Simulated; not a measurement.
# Zone-centre vibrations of SrCl₂

SrCl₂ in the cubic space group Fm3̄m, a = 7.041 Å. The modes were computed with PBE by linear response, at the computed lattice constants. Each line is drawn with a width of 8 cm⁻¹, chosen for the plot; the lines are those of transverse modes, and the longitudinal ones of polar modes lie higher.

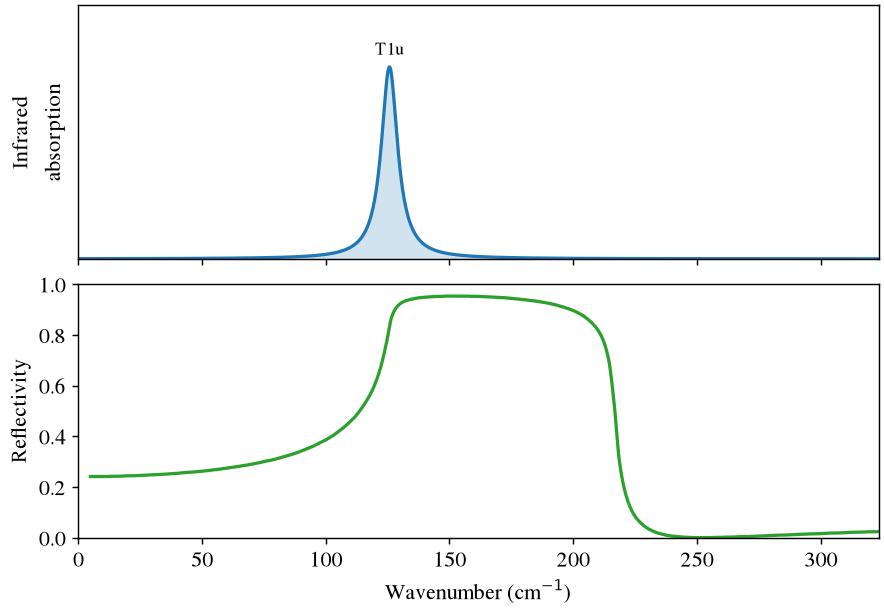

The primitive cell has three atoms, so there are 6 optical modes at the zone centre; they fall on two frequencies. Only the T1u mode at 125.8 cm⁻¹ shows in the infrared spectrum. The vibrations raise the dielectric constant from 2.88 (electrons alone) to 8.55. By the Lyddane–Sachs–Teller relation the longitudinal partner of the single infrared mode then lies at 217 cm⁻¹. More than 80 % of the light is reflected from about 125 to 210 cm⁻¹: the reststrahlen band. The reflectivity treats each mode as an oscillator whose damping is assumed to be 2 % of its frequency.

The run (DFPT phonons, PBE, SrCl2, 3 atoms, k-mesh 6×6×6, cutoff 420 eV) took 8.8 s on 4 threads of Arm Neoverse V2, shared host.
